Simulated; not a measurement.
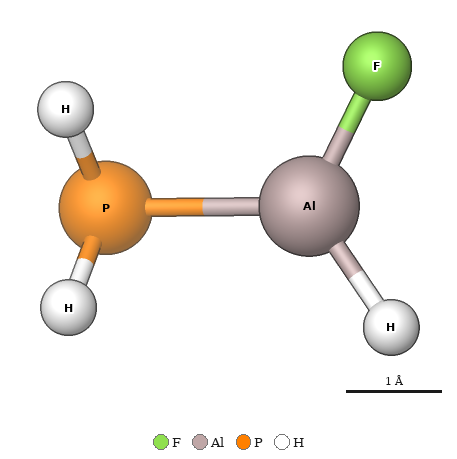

Fig. 1: The input geometry (ball-and-stick view, seen at a tilt). Sticks mark near contacts. Bond lengths as drawn: Al–F 1.65 Å, Al–H 1.58 Å, Al–P 2.31 Å and H–P 1.42 Å.

Single-point calculation of AlPH3F (charge +1)

AlPH3F, charge +1, multiplicity 2, computed with UHF-CCSD(T), frozen core/def2-TZVPP.

The geometry is the cation at the geometry of the neutral molecule. The geometry comes from this level: PBE0-D4/def2-TZVP.

Input file:
```yaml
crystal:
  periodic: [false, false, false]
  atoms:
    - {symbol: F, position_ang: [-1.538455, -1.294297, 0.938669]}
    - {symbol: Al, position_ang: [-0.479445, -0.790567, -0.223911]}
    - {symbol: P, position_ang: [1.247196, 0.596294, 0.445253]}
    - {symbol: H, position_ang: [-0.678858, -1.366517, -1.679058]}
    - {symbol: H, position_ang: [1.125754, 1.381103, -0.734839]}
    - {symbol: H, position_ang: [0.365808, 1.409984, 1.207786]}
basis:
  gaussian: {orbitals: def2-TZVPP}
total_charge: 1
magnetization: {spin_polarized: true, initial_magnetization: 1}
correlation: {method: ccsd_t}
scf: {omitted_lower_state_checks: [cluster_reference]}
```

Run on 2 threads of Intel Xeon @ 2.60GHz, 23 GiB of memory available, shared host.

Run as:
```bash
dft run in.yaml --threads 2 --pin off --events-out ev --progress --plain --max-ram 4352MiB
```

Output:
```
Functional definition: HF
  name "HF"
  cite "Fock, Z. Phys. 61, 126 (1930) doi:10.1007/BF01340294"
  parent pbe
  exchange = exact_x
  correlation = 0
these checks for a lower state are left out or cut short: cluster_reference
930 factors; integrals over basis functions are off by at most 1.1e-3 eV
mean field evaluation 1: about -18596.9170 eV, gradient 4.2e1 eV
mean field evaluation 2: about -18596.9240 eV, gradient 4.2e1 eV
mean field evaluation 4: about -18603.2056 eV, gradient 2.9e0 eV
mean field evaluation 8: about -18603.3741 eV, gradient 3.0e-1 eV
mean field evaluation 16: about -18599.3775 eV, gradient 2.0e0 eV
mean field -18603.38188545 eV, -683.6616744650 hartree, gradient 1.8e-6 eV, S^2 0.774286; 2 other end points of the search recorded, 0 dependent functions left out
11 core orbitals not correlated: weight in the atoms' cores, before any rotation towards them, 1.000 or more for the frozen orbitals, at most 0.000 for the correlated occupied ones
reference -18603.38188545 eV, -683.6616744650 hartree; 9, 8 occupied and 137, 138 virtual orbitals, 930 factors
second order -12.27614240 eV of doubles, -0.00000000 eV of singles
cycle   1  -12.71301840 eV  change   -4.4e-1 eV  update   9.6e-2
cycle   2  -13.07437932 eV  change   -3.6e-1 eV  update   3.6e-2
cycle   3  -13.20277257 eV  change   -1.3e-1 eV  update   2.4e-2
cycle   4  -13.20065627 eV  change    2.1e-3 eV  update   9.7e-3
cycle   5  -13.19747202 eV  change    3.2e-3 eV  update   7.0e-3
cycle   6  -13.20177088 eV  change   -4.3e-3 eV  update   4.5e-3
cycle   7  -13.20315109 eV  change   -1.4e-3 eV  update   3.1e-3
cycle   8  -13.20312720 eV  change    2.4e-5 eV  update   1.7e-3
cycle   9  -13.20419008 eV  change   -1.1e-3 eV  update   9.8e-4
cycle  10  -13.20406614 eV  change    1.2e-4 eV  update   5.6e-4
cycle  11  -13.20380656 eV  change    2.6e-4 eV  update   3.2e-4
cycle  12  -13.20406995 eV  change   -2.6e-4 eV  update   1.7e-4
cycle  13  -13.20411740 eV  change   -4.7e-5 eV  update   7.7e-5
cycle  14  -13.20417976 eV  change   -6.2e-5 eV  update   3.9e-5
cycle  15  -13.20421274 eV  change   -3.3e-5 eV  update   1.8e-5
cycle  16  -13.20421649 eV  change   -3.7e-6 eV  update   1.1e-5
```

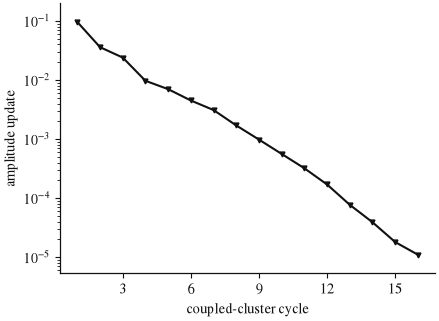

Fig. 2: Convergence of the coupled-cluster equations: amplitude update against the coupled-cluster cycle. The residual falls at every step.

```
perturbative correction -0.42458079 eV, -0.0156030563 hartree
Total energy: -18617.01068273 eV, -684.1625235274 hartree
Checks for a lower state left out: cluster_reference
```

Summary:

- outcome: converged
- total energy: −18617.0107 eV
- mean-field energy: −18603.3819 eV
- CCSD correlation: −13.2042 eV
- (T) correction: −0.4246 eV
- T1 diagnostic: 0.023
- ⟨S²⟩: 0.774
- SCF solution under orbital rotations: stable
- wall time: 36 s (CPU time 69 s)
- peak memory: 2.4 GiB
